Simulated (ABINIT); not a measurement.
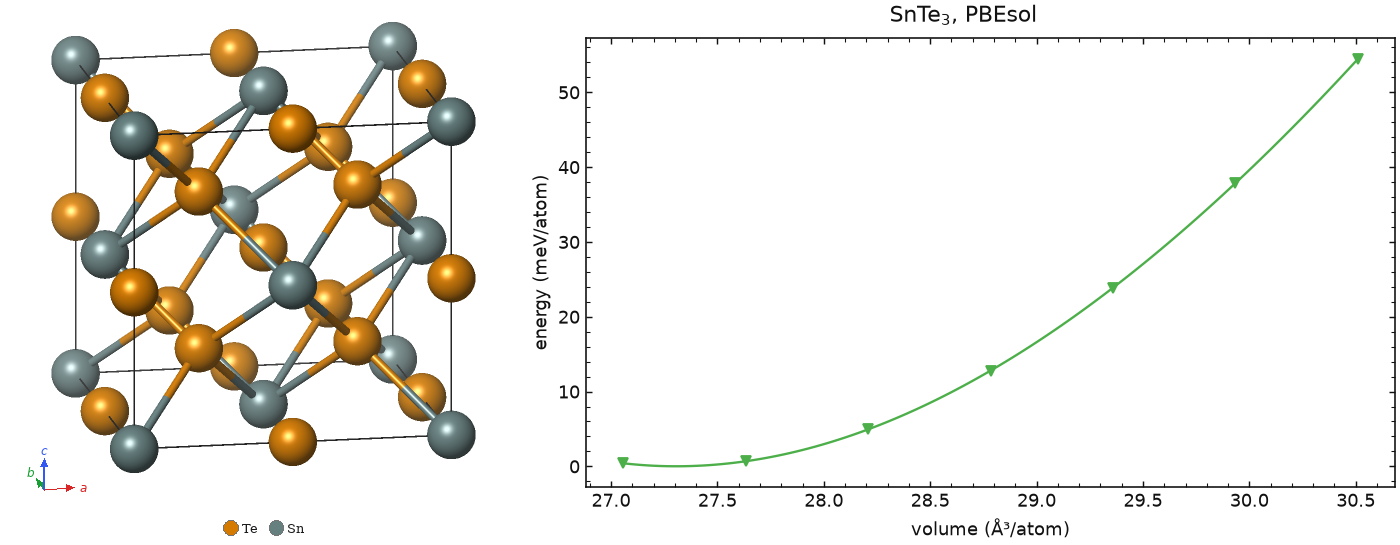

The plot gives the computed energy against volume for SnTe₃, space group Fm-3m (No. 225). The conventional cell is drawn beside the plot.

Cell as given: a = 5.461 Å, b = 5.461 Å, c = 5.461 Å, α = 60.00°, β = 60.00°, γ = 60.00°; 4 atoms.

Computed with ABINIT 10.8.3: plane-wave DFT, no spin polarisation; energies at scaled volumes of the given cell, shape and fractions fixed, counted from the fit's minimum, third-order Birch-Murnaghan fit. Level: PBEsol.

- k mesh: 6×6×6
- occupations: Fermi–Dirac
- smearing width: 0.05 eV
- potentials: PseudoDojo NC SR PBEsol v0.4.1 standard
- wave cutoff: 1088 eV

Question: What equilibrium volume and bulk modulus follow from the curve?

Answer: A third-order Birch–Murnaghan fit gives V0 = 27.31 Å³/atom, B0 = 56 GPa and B′ = 4.1.

Caveats: pressures at fixed basis lie under the slope of the energies.

The PBEsol equation of state behind this (4 atoms in its input) needed 8 min of wall time on 4 MPI ranks of Arm Neoverse V1. The command was `mpirun --bind-to none -np 4 abinit run.abi > log 2>&1`. The host was shared, so the time is rough.
